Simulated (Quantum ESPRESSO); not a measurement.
# Angle-resolved view of monolayer GaS, part 4 of 8

How far below the vacuum do the levels of monolayer GaS lie, and where along the normal do they sit?

Quantum ESPRESSO 7.5; DFT, PBEsol, plane waves, ultrasoft GBRV pseudopotentials, scalar-relativistic (the session's first sound run).

So far. Step 2 (The crystal that the slab is cut from: self-consistent …): At this level the gap is 1.47 eV on the k-mesh of the self-consistent run, which can miss the band edges.

### 5. Relaxation

System of this step: GaS. The cell holds 4 atoms: 2 S and 2 Ga. Cell: a = 3.585 Å, b = 3.585 Å, c = 19.650 Å, α = 90.0°, β = 90.0°, γ = 120.0°. It derives from GaS. How the cell was made: sheets cut from a layered crystal; 1 sheet. Regions: L1, 1 atom (1 S); L2, 1 atom (1 Ga); L3, 1 atom (1 Ga); rest, 1 atom (1 S). Vacuum lies along c.

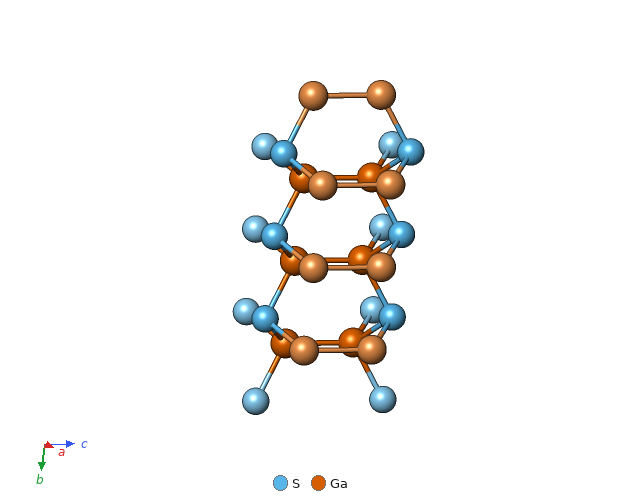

The cell of this step (sulfur blue, gallium orange). 1×3×1 cells are drawn. Some periodic images of atoms are drawn too.

The cut or typed positions aren't at rest, and spectra shift with geometry, so the relaxation comes first. A dispersion term is on.

The input, relax.in:

```
&control
  calculation = 'relax'
  prefix = 'pes'
  outdir = './tmp'
  pseudo_dir = './pp'
  tprnfor = .true.
  nstep = 45
  forc_conv_thr = 0.00117
/
&system
  ibrav = 0
  nat = 4
  ntyp = 2
  ecutwfc = 40.0
  ecutrho = 200.0
  occupations = 'smearing'
  nbnd = 33
  smearing = 'fd'
  degauss = 0.00147
  vdw_corr = 'dft-d3'
  dftd3_version = 4
/
&electrons
  conv_thr = 2.4e-08
  mixing_beta = 0.3
  electron_maxstep = 120
  mixing_mode = 'local-TF'
/
&ions
/
ATOMIC_SPECIES
S 32.0600 s_pbesol_v1.4.uspp.F.UPF
Ga 69.7230 ga_pbesol_v1.4.uspp.F.UPF
CELL_PARAMETERS angstrom
 3.585000000 0.000000000 0.000000000
 -1.792500000 3.104701073 0.000000000
 0.000000000 0.000000000 19.650000000
ATOMIC_POSITIONS crystal
S 0.666666667 0.333333333 0.618320611
Ga 0.333333333 0.666666667 0.563104326
Ga 0.333333333 0.666666667 0.436895674
S 0.666666667 0.333333333 0.381679389
K_POINTS automatic
6 6 1 0 0 0
```

Started as:

```
OMP_NUM_THREADS=1 mpirun -n 4 pw.x -nk 4 -in relax.in > relax.out
```

The log of the run:

```text
[banner, memory and clock lines left out]
Program PWSCF v.7.5 starts

          URL

     Message from routine setup:
     using ibrav=0 with symmetry is DISCOURAGED, use correct ibrav instead

     G-vector sticks info

     bravais-lattice index     =            0
     lattice parameter (alat)  =       6.7747  a.u.
     unit-cell volume          =    1475.9380 (a.u.)^3
     number of atoms/cell      =            4
     number of atomic types    =            2
     number of electrons       =        50.00
     number of Kohn-Sham states=           33
     kinetic-energy cutoff     =      40.0000  Ry
     charge density cutoff     =     200.0000  Ry
     scf convergence threshold =      2.4E-08
     mixing beta               =       0.3000
     number of iterations used =            8  local-TF  mixing
     energy convergence thresh.=      1.0E-04
     force convergence thresh. =      1.2E-03
     Exchange-correlation= SLA  PW   PSX  PSC
                           (   1   4  10   8   0   0   0)
     nstep                     =           45

     celldm(1)=   6.774668  celldm(2)=   0.000000  celldm(3)=   0.000000
     celldm(4)=   0.000000  celldm(5)=   0.000000  celldm(6)=   0.000000

     crystal axes: (cart. coord. in units of alat)
               a(1) = (   1.000000   0.000000   0.000000 )
               a(2) = (  -0.500000   0.866025   0.000000 )
               a(3) = (   0.000000   0.000000   5.481172 )

     reciprocal axes: (cart. coord. in units 2 pi/alat)
               b(1) = (  1.000000  0.577350 -0.000000 )
               b(2) = (  0.000000  1.154701  0.000000 )
               b(3) = (  0.000000 -0.000000  0.182443 )

     PseudoPot. # 1 for S  read from file:
     ./pp/s_pbesol_v1.4.uspp.F.UPF
     Pseudo is Ultrasoft + core correction, Zval =  6.0
     Generated by new atomic code, or converted to UPF format
     Using radial grid of  907 points,  6 beta functions with:
                l(1) =   0
                l(2) =   0
                l(3) =   1
                l(4) =   1
                l(5) =   2
                l(6) =   2
     Q(r) pseudized with  8 coefficients,  rinner =    1.300   1.300   1.300
                                                       1.300   1.300

     PseudoPot. # 2 for Ga read from file:
     ./pp/ga_pbesol_v1.4.uspp.F.UPF
     Pseudo is Ultrasoft + core correction, Zval = 19.0
     Generated by new atomic code, or converted to UPF format
     Using radial grid of  871 points,  6 beta functions with:
                l(1) =   0
                l(2) =   0
                l(3) =   1
                l(4) =   1
                l(5) =   2
                l(6) =   2
     Q(r) pseudized with  8 coefficients,  rinner =    1.250   1.250   1.250
                                                       1.250   1.250

     atomic species   valence    mass     pseudopotential
     S                 6.00    32.06000     S ( 1.00)
     Ga               19.00    69.72300     Ga( 1.00)

     12 Sym. Ops. (no inversion) found

   Cartesian axes

     site n.     atom                  positions (alat units)
         1        S      tau(   1) = (   0.5000000   0.2886751   3.3891213  )
         2        Ga     tau(   2) = (  -0.0000000   0.5773503   3.0864714  )
         3        Ga     tau(   3) = (  -0.0000000   0.5773503   2.3947001  )
         4        S      tau(   4) = (   0.5000000   0.2886751   2.0920502  )

     DFT-D3 Dispersion Correction (3-body terms):
       Reference C6 values for interpolation:

         atom   Coordination number   C6
         S          0.000           268.01
         S          0.995           261.99
         S          1.990           251.62
         Ga         0.000           967.50
         Ga         0.960           843.30
         Ga         1.931           515.75
         Ga         2.923           344.63

       Values used:

         atom   Coordination number  R0_AB[au]  C6      C8
         S          3.085            3.128    251.62  12327.26
         Ga         4.352            3.740    344.63  38742.75
         Ga         4.352            3.740    344.63  38742.75
         S          3.085            3.128    251.62  12327.26

         Molecular C6 ( Ry / a.u.^6 ) =      4729.62

     number of k points=     7  Fermi-Dirac smearing, width (Ry)=  0.0015
                       cart. coord. in units 2pi/alat
        k(    1) = (   0.0000000   0.0000000   0.0000000), wk =   0.0555556
        k(    2) = (   0.0000000   0.1924501   0.0000000), wk =   0.3333333
        k(    3) = (   0.0000000   0.3849002   0.0000000), wk =   0.3333333
        k(    4) = (   0.0000000  -0.5773503   0.0000000), wk =   0.1666667
        k(    5) = (   0.1666667   0.2886751   0.0000000), wk =   0.3333333
        k(    6) = (   0.1666667   0.4811252   0.0000000), wk =   0.6666667
        k(    7) = (   0.3333333   0.5773503   0.0000000), wk =   0.1111111

     Dense  grid:    70463 G-vectors     FFT dimensions: (  32,  32, 180)

     Smooth grid:    50603 G-vectors     FFT dimensions: (  27,  27, 150)

     Initial potential from superposition of free atoms

     starting charge      47.9999, renormalised to      50.0000

     negative rho (up, down):  2.196E-03 0.000E+00
     Starting wfcs are   32 randomized atomic wfcs +    1 random wfcs

     per-process dynamical memory:    64.3 Mb

     Self-consistent Calculation

     iteration #  1     ecut=    40.00 Ry     beta= 0.30
     Davidson diagonalization with overlap
     ethr =  1.00E-02,  avg # of iterations =  8.0

     negative rho (up, down):  3.988E-03 0.000E+00

     total energy              =    -878.61662157 Ry
     estimated scf accuracy    <       9.48435373 Ry

     iteration #  2     ecut=    40.00 Ry     beta= 0.30
     Davidson diagonalization with overlap
     ethr =  1.00E-02,  avg # of iterations =  1.7

     negative rho (up, down):  8.106E-03 0.000E+00

     total energy              =    -877.95143738 Ry
     estimated scf accuracy    <       2.78097003 Ry

     iteration #  3     ecut=    40.00 Ry     beta= 0.30
     Davidson diagonalization with overlap
     ethr =  5.56E-03,  avg # of iterations =  2.0

     negative rho (up, down):  1.516E-02 0.000E+00

     total energy              =    -878.15855438 Ry
     estimated scf accuracy    <       0.29665971 Ry

     iteration #  4     ecut=    40.00 Ry     beta= 0.30
     Davidson diagonalization with overlap
     ethr =  5.93E-04,  avg # of iterations =  3.7

     negative rho (up, down):  1.818E-02 0.000E+00

     total energy              =    -878.20029561 Ry
     estimated scf accuracy    <       0.14870793 Ry

[...]
k = 0.3333 0.5774 0.0000 (  6333 PWs)   bands (ev):

[...]
7.3970

     the Fermi energy is    -0.1322 ev

!    total energy              =    -878.24393938 Ry
[...]
smearing contrib. (-TS)   =       0.00000000 Ry
     internal energy E=F+TS    =    -878.24393938 Ry

     The total energy is F=E-TS. E is the sum of the following terms:
     one-electron contribution =   -3281.67241382 Ry
     hartree contribution      =    1642.99438367 Ry
     xc contribution           =    -112.72405989 Ry
     ewald contribution        =     873.20747724 Ry
     DFT-D3 Dispersion         =      -0.04932658 Ry

     convergence has been achieved in  10 iterations

[...]
Forces acting on atoms (cartesian axes, Ry/au):

     atom    1 type  1   force =     0.00000000   -0.00000000   -0.00208691
     atom    2 type  2   force =    -0.00000000   -0.00000000    0.00310882
     atom    3 type  2   force =    -0.00000000   -0.00000000   -0.00310882
     atom    4 type  1   force =     0.00000000   -0.00000000    0.00208691

     Total force =     0.005295     Total SCF correction =     0.000080
     Energy error            =      4.8E-05 Ry
     Gradient error          =      3.1E-03 Ry/Bohr

     number of scf cycles    =   6
     number of bfgs steps    =   5

     energy             old  =    -878.2438911726 Ry
     energy             new  =    -878.2439393802 Ry

     CASE: energy            _new < energy            _old

     new trust radius        =       0.0086644644 bohr
     new conv_thr            =       0.0000000002 Ry

ATOMIC_POSITIONS (crystal)
S                0.6666666670        0.3333333330        0.6163591013
Ga               0.3333333330        0.6666666670        0.5616761012
Ga               0.3333333330        0.6666666670        0.4383238988
S                0.6666666670        0.3333333330        0.3836408987

     XML data file
     NEW-OLD atomic charge density approx. for the potential

[...]
per-process dynamical memory:    68.0 Mb

     Self-consistent Calculation

[...]
Threshold (ethr) on eigenvalues was too large:
     Diagonalizing with lowered threshold

[...]
total energy              =    -878.24396777 Ry
[...]
iteration #  2     ecut=    40.00 Ry     beta= 0.30
     Davidson diagonalization with overlap
     ethr =  5.51E-09,  avg # of iterations =  1.0

[...]
total energy              =    -878.24396701 Ry
     estimated scf accuracy    <       0.00000170 Ry

     iteration #  3     ecut=    40.00 Ry     beta= 0.30
     Davidson diagonalization with overlap
     ethr =  3.40E-09,  avg # of iterations =  2.0

     negative rho (up, down):  3.528E-04 0.000E+00

     total energy              =    -878.24396717 Ry
     estimated scf accuracy    <       0.00000010 Ry

     iteration #  4     ecut=    40.00 Ry     beta= 0.30
     Davidson diagonalization with overlap
     ethr =  2.05E-10,  avg # of iterations =  2.0

     negative rho (up, down):  3.522E-04 0.000E+00

     total energy              =    -878.24396718 Ry
     estimated scf accuracy    <       0.00000002 Ry

     iteration #  5     ecut=    40.00 Ry     beta= 0.30
     Davidson diagonalization with overlap
     ethr =  4.93E-11,  avg # of iterations =  2.3

     negative rho (up, down):  3.479E-04 0.000E+00

     total energy              =    -878.24396719 Ry
     estimated scf accuracy    <          9.2E-09 Ry

     iteration #  6     ecut=    40.00 Ry     beta= 0.30
     Davidson diagonalization with overlap
     ethr =  1.85E-11,  avg # of iterations =  2.6

     negative rho (up, down):  3.444E-04 0.000E+00

     total energy              =    -878.24396720 Ry
     estimated scf accuracy    <          8.6E-09 Ry

     iteration #  7     ecut=    40.00 Ry     beta= 0.30
     Davidson diagonalization with overlap
     ethr =  1.72E-11,  avg # of iterations =  2.0

     negative rho (up, down):  3.402E-04 0.000E+00

     total energy              =    -878.24396720 Ry
     estimated scf accuracy    <          1.8E-09 Ry

     iteration #  8     ecut=    40.00 Ry     beta= 0.30
     Davidson diagonalization with overlap
     ethr =  3.65E-12,  avg # of iterations =  3.7

     negative rho (up, down):  3.392E-04 0.000E+00

     total energy              =    -878.24396720 Ry
     estimated scf accuracy    <          2.8E-10 Ry

     iteration #  9     ecut=    40.00 Ry     beta= 0.30
     Davidson diagonalization with overlap
     ethr =  5.61E-13,  avg # of iterations =  2.6

     negative rho (up, down):  3.391E-04 0.000E+00

     End of self-consistent calculation

          k = 0.0000 0.0000 0.0000 (  6279 PWs)   bands (ev):

[...]
5.5138

          k = 0.0000 0.1925 0.0000 (  6270 PWs)   bands (ev):

[...]
5.8323

          k = 0.0000 0.3849 0.0000 (  6308 PWs)   bands (ev):

[...]
6.8576

          k = 0.0000-0.5774 0.0000 (  6350 PWs)   bands (ev):

[...]
7.7040

          k = 0.1667 0.2887 0.0000 (  6297 PWs)   bands (ev):

[...]
6.0132

          k = 0.1667 0.4811 0.0000 (  6303 PWs)   bands (ev):

   -94.7485 -94.7482 -94.7472 -94.7469 -94.7138 -94.6971 -15.7201 -15.6443
   -15.5075 -15.4335 -15.3651 -15.3081 -15.3051 -15.2385 -15.1992 -15.0673
   -13.0479 -12.8970  -7.9631  -7.0632  -4.8043  -4.2709  -4.1225  -3.1176
    -2.2847   1.6992   2.3285   3.6444   4.1773   4.4251   6.0880   6.9446
     7.0817

          k = 0.3333 0.5774 0.0000 (  6333 PWs)   bands (ev):

   -94.7485 -94.7485 -94.7472 -94.7472 -94.7139 -94.6970 -15.7251 -15.6544
   -15.5053 -15.4444 -15.3516 -15.3170 -15.3076 -15.2242 -15.2129 -15.0610
   -12.7423 -12.6297  -8.0486  -7.1527  -5.6225  -5.2013  -3.5977  -2.9225
    -2.7399   1.3227   2.6338   3.6586   4.4436   5.9585   6.7938   7.3677
     7.3866

     the Fermi energy is    -0.1314 ev

!    total energy              =    -878.24396720 Ry
     estimated scf accuracy    <          6.1E-11 Ry
     smearing contrib. (-TS)   =       0.00000000 Ry
     internal energy E=F+TS    =    -878.24396720 Ry

     The total energy is F=E-TS. E is the sum of the following terms:
     one-electron contribution =   -3282.64364705 Ry
     hartree contribution      =    1643.48243598 Ry
     xc contribution           =    -112.72865608 Ry
     ewald contribution        =     873.69525921 Ry
     DFT-D3 Dispersion         =      -0.04935926 Ry

     convergence has been achieved in   9 iterations

     negative rho (up, down):  3.391E-04 0.000E+00

     Forces acting on atoms (cartesian axes, Ry/au):

     atom    1 type  1   force =     0.00000000    0.00000000   -0.00012272
     atom    2 type  2   force =    -0.00000000   -0.00000000    0.00055604
     atom    3 type  2   force =    -0.00000000   -0.00000000   -0.00055604
     atom    4 type  1   force =     0.00000000    0.00000000    0.00012272

     Total force =     0.000805     Total SCF correction =     0.000157
     SCF correction compared to forces is large: reduce conv_thr to get better values
     Energy error            =      2.8E-05 Ry
     Gradient error          =      5.6E-04 Ry/Bohr

     bfgs converged in   7 scf cycles and   6 bfgs steps
     (criteria: energy <  1.0E-04 Ry, force <  1.2E-03 Ry/Bohr)

     End of BFGS Geometry Optimization

     Final energy             =    -878.2439672043 Ry

     File ./tmp/pes.bfgs deleted, as requested
Begin final coordinates

ATOMIC_POSITIONS (crystal)
S                0.6666666670        0.3333333330        0.6163591013
Ga               0.3333333330        0.6666666670        0.5616761012
Ga               0.3333333330        0.6666666670        0.4383238988
S                0.6666666670        0.3333333330        0.3836408987
End final coordinates

     XML data file, charge density, pseudopotentials, collected wavefunctions

                                        0.00s GPU  (     694 calls)
```

It took 72 s on 4 MPI ranks of Intel Xeon 6975P-C (Granite Rapids), shared host.

The steps of the relaxation:

```csv
step,energy less that of the first step (eV),largest force (eV/Å)
1,0.0000,0.2565
2,-0.0027,0.1690
3,-0.0053,0.1452
4,-0.0082,0.1385
5,-0.0101,0.1048
6,-0.0108,0.0799
7,-0.0112,0.0143
```

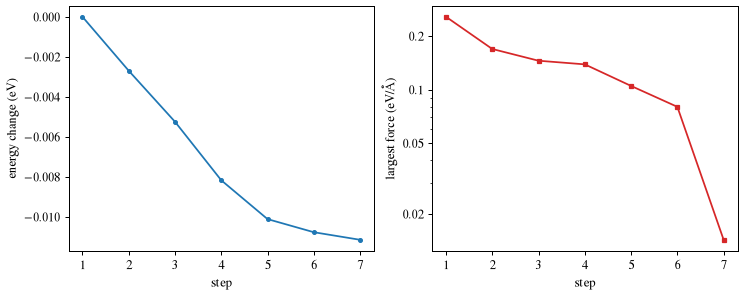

Energy and largest force along the relaxation.

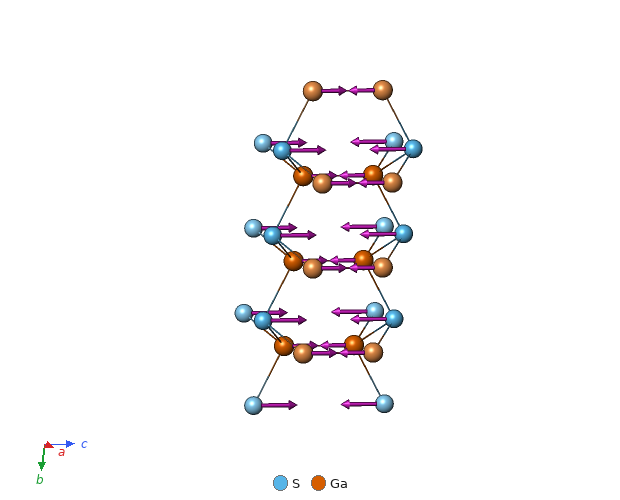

Displacements in the relaxation, exaggerated; the longest in the cell stands for 0.04 Å. 1×3×1 cells are drawn. Some periodic images of atoms are drawn too.

The atoms that moved most (Å):

```csv
atom,dx,dy,dz,length
S4,0.000,0.000,0.039,0.039
S1,0.000,0.000,-0.039,0.039
Ga2,0.000,0.000,-0.028,0.028
Ga3,0.000,0.000,0.028,0.028
```

The relaxed structure:

```xyz
4
Lattice="3.5850 0.0000 0.0000 -1.7925 3.1047 0.0000 0.0000 0.0000 19.6500" Properties=species:S:1:pos:R:3
S     1.7925    1.0349   12.1115
Ga    0.0000    2.0698   11.0369
Ga    0.0000    2.0698    8.6131
S     1.7925    1.0349    7.5385
```

A gap read on the k-mesh alone can miss the band edges.

This step gave:

- free energy: -11949.1179 eV
- Fermi energy: -0.1314 eV
- gap on the k-mesh: 2.407 eV

The relaxation ends 2.8 meV an atom lower, with a largest force of 0.014 eV/Å.

[end of part 4 of 8]

[Logs are printed without paths, hosts, clocks, repeated set-up lines and the standing remarks that a program may print on its own settings, such as how far it seeks lower states.]

[Hosts, paths, dates, database ids (printed as entryN), source tags and the programs' standing remarks are cut or masked in the printed files.]

[Maps of the electrostatic potential energy from the unnamed code leave out the sawtooth potential of an applied field or a dipole correction, so their vacuum need not be flat; work functions include it.]
